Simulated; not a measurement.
# Cost against accuracy in the optics of TePtSe (model structure), part 2 of 2

Settings are changed, step by step, from a base run on TePtSe (model structure). The cell was made here by substitution or stacking, whether or not such a phase is known.

DFT, PBE, plane-wave PAW, default files, scalar-relativistic, independent-particle optical response without local fields.

So far. Step 5 (Spin-orbit coupling): The static polarisability goes from 10.6 to 10.7 Å, the least direct gap goes from 1.22 to 1.07 eV, the onset goes from 1.22 to 1.07 eV and the strongest peak goes from 5.61 to 5.75 eV, at 7.8 times the base run's time. Step 7 (Scissors of 1 eV): The static polarisability goes from 10.6 to 7.31 Å, the least direct gap goes from 1.22 to 2.22 eV, the onset goes from 1.22 to 2.22 eV and the strongest peak, at 5.61 eV before, now lies at 2.52 eV, at about the same cost.

## 8. Functional PBEsol

Another local or semilocal functional on the same cell shows how much of the result is the choice of functional.

This step: DFT, PBEsol, plane-wave PAW, default files, scalar-relativistic, independent-particle optical response without local fields.

Input file input.yaml:

```yaml
crystal:
  lattice:
    - [3.8924600384, 0.0, 0.0]
    - [-1.9462300192, 3.3709692764, 0.0]
    - [0.0, 0.0, 28.7964945828]
  atoms:
    - { symbol: Pt, position: [0.3333333333, 0.6666666667, 0.3243405876] }
    - { symbol: Te, position: [0.6666666667, 0.3333333333, 0.2754630999] }
    - { symbol: Se, position: [0.0, 0.0, 0.3690902839] }
  periodic: [true, true, false]
kpoints:
  mp_grid: { grid: [8, 8, 1] }
scf:
  occupations: { method: fixed }
hamiltonian:
  xc: pbesol
  pseudopotentials: { kind: paw }
output:
  optics:
    e_range: [0, 12]
    de: 0.05
    sigma: 0.1
    nscf_kmesh: { grid: [15, 15, 1] }
    bands: { spectra_wanted_up_to: 12 }
```

Command:

```
dft run input.yaml --threads 4 --pin off --max-ram 8192MiB --backend cpu --events-out ev --progress --plain --runs-dir out
```

Numbers of over 12 decimals in the logs are rounded to 6 here.

Output:

```text
[...]
Crystal: 3 atoms, lattice volume = 377.849 Å³
Basis set: ecut = 420 eV, 7441 PW (Γ)
Bands: 30, of which v1, the nominal top of the filled ones, is band 25 counted from 1 (24 counted from 0)
[...]
k-points: 10 of 64 (time reversal used)
[...]
SCF 1 converged in 13 iterations: F = -24710.451414 eV  dr2 = 3.72e-12
[...]
SCF converged after 13 iterations
Free energy (F): -24710.451414 eV
[...]
Fermi energy:    -5.294356 eV
[...]
(head of the table of spectra)
# eps_inf(xx yy zz) = 5.771691 5.771691 2.799129
# eps_inf_bands = all
# eps_inf_summed_bands(xx yy zz) = 5.734494 5.734494 2.760115
# eps_inf_completed(xx yy zz) = 5.771691 5.771691 2.799129
# k_sum = mesh_cells
# eps2_relative_error = 0.0012
# eps_inf_relative_error = 0.0038
# f_sum_n_eff(xx yy zz) = 22.078837 22.078837 21.793355 of n_electrons = 50.000000
# f_sum_n_eff_momentum_only(xx yy zz) = 16.824211 16.824211 16.569413
# n_bands = 71
# n_bands_set_by = photon_energy
# valid_up_to_ev = 18.010056
# evaluated_top_ev = 118.400000
# all_electron_strengths = true
# band_completion = completed
# lanczos_steps = 9
# wanted_up_to_ev = 12.000000
# change_inside_cells = 0.0003 (estimated)
```

Wall time 34 s (4 threads of Intel Xeon 6975P-C (Granite Rapids), shared host); peak memory 1.4 GiB; 2.1 min of CPU time.

This step gave:

```
static polarisability along x                         : 10.93 Å
onset (0.5 % absorbance, or the direct gap if higher) : 1.191 eV
strongest absorbance peak                             : 5.584 eV
peak absorbance                                       : 20.08 %
least direct gap on the mesh                          : 1.191 eV
bands summed                                          : 71
spectra valid up to                                   : 18.01 eV
program's estimate of the k-sum error in Im epsilon   : 0.12 %
electrons in the f-sum                                : 22.08
```

The absorbance of the free sheet has structure finer than the step of the table below, so its rows give means over 1 eV, whole bins alone (the curve runs from 0 to 12 eV). Peaks (eV: height): base run 1.5: 16.9, 2.6: 16.1, 5.6: 20.0, 10.9: 12.8; functional PBEsol 1.5: 17.1, 2.5: 16.0, 5.6: 20.0, 10.9: 13.0.

The runs together. The absorbance of the free sheet by photon energy; means over each step:

```csv
photon energy (eV),base run (%),functional PBEsol (%)
1,4.11,4.59
2,12.7,12.5
3,11.4,11.3
4,6.77,6.83
5,10.6,11.2
6,14.9,14.6
7,6.69,6.64
8,5.08,5.14
9,7.34,7.42
10,8.62,8.67
11,10.2,10.2
```

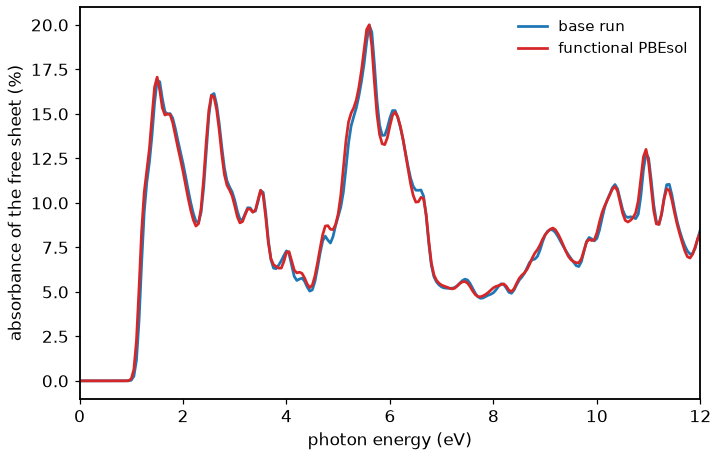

Absorbance of the free sheet against photon energy.

The static polarisability goes from 10.6 to 10.9 Å, the least direct gap goes from 1.22 to 1.19 eV, the onset goes from 1.22 to 1.19 eV and the strongest peak goes from 5.61 to 5.58 eV, at about the same cost.

## 9. Cost and result

Missteps, static runs and runs along another axis are left out of this table.

Times are for 4 threads of Intel Xeon 6975P-C (Granite Rapids), shared host. Results by setting:

```csv
no.,run,static polarisability along x (Å),"onset (0.5 % absorbance, or the direct gap if higher) (eV)",strongest absorbance peak (eV),time,memory (GiB)
1,spectrum,10.63,1.222,5.610,33 s,1.5
2,"line width, 0.03 eV",10.62,1.222,5.622,37 s,1.4
3,spin-orbit coupling,10.67,1.068,5.753,4.3 min,3.8
4,scissors of 1 eV,7.315,2.222,2.517,33 s,1.4
5,functional PBEsol,10.93,1.191,5.584,34 s,1.4
```

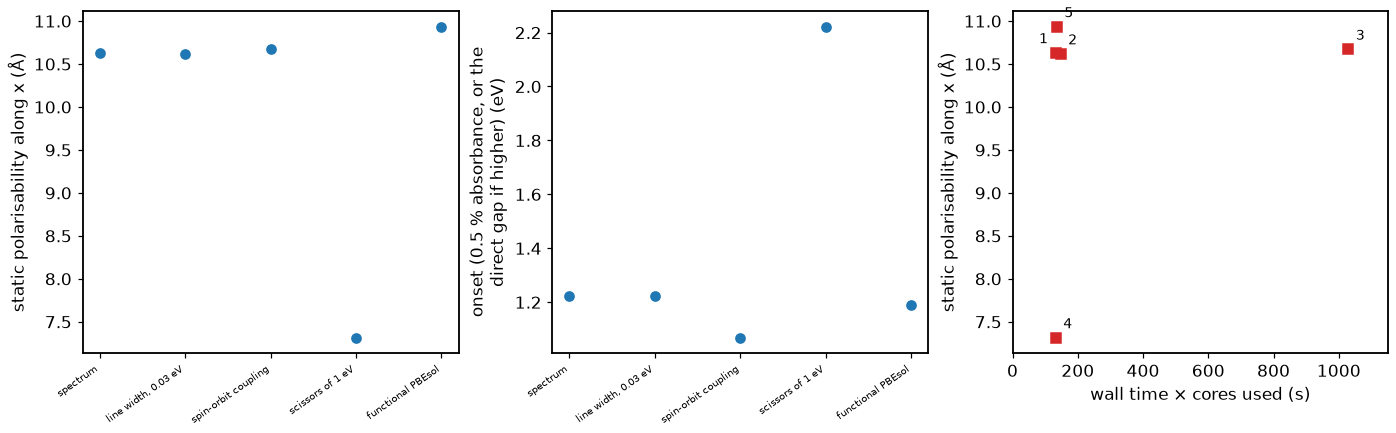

The series as plots; the last panel sets the first result against cost, with the runs numbered as in the table.

## 10. Results

- static polarisability along x: 10.6 Å
- onset (0.5 % absorbance, or the direct gap if higher): 1.22 eV
- strongest absorbance peak: 5.61 eV
- peak absorbance: 20.0 %

The static polarisability, missteps apart, moves most in “scissors of 1 eV” (-31 %) and “functional PBEsol” (+3 %). It changes by under 1 % in “spin-orbit coupling” and “line width, 0.03 eV”. Lines 0.1 eV wide carry a tail of absorption under the direct gap, past the threshold already at 1.06 eV. Across the runs of step 9 the static polarisability along x runs from 7.31 Å (scissors of 1 eV) to 10.9 Å (functional PBEsol), while the wall time spans a factor of 7.8. Excitons and phonon-assisted transitions are missing, and so are local fields; PBE gaps are as a rule too small, which pulls the onset down and the polarisability up. In the base run ε includes the program's bounded estimate of what the bands above those summed add. Spin-orbit coupling is left out of the base run although heavy atoms are present. In the base run the cell is 28.8 Å high, and the in-plane polarisability is (ε − 1) times that height over 4π; a run in another cell uses its own height.

[Logs are printed without paths, hosts, clocks, repeated set-up lines and the standing remarks that a program may print on its own settings, such as how far it seeks lower states.]

[Hosts, paths, dates, database ids (printed as entryN), source tags and the programs' standing remarks are cut or masked in the printed files.]
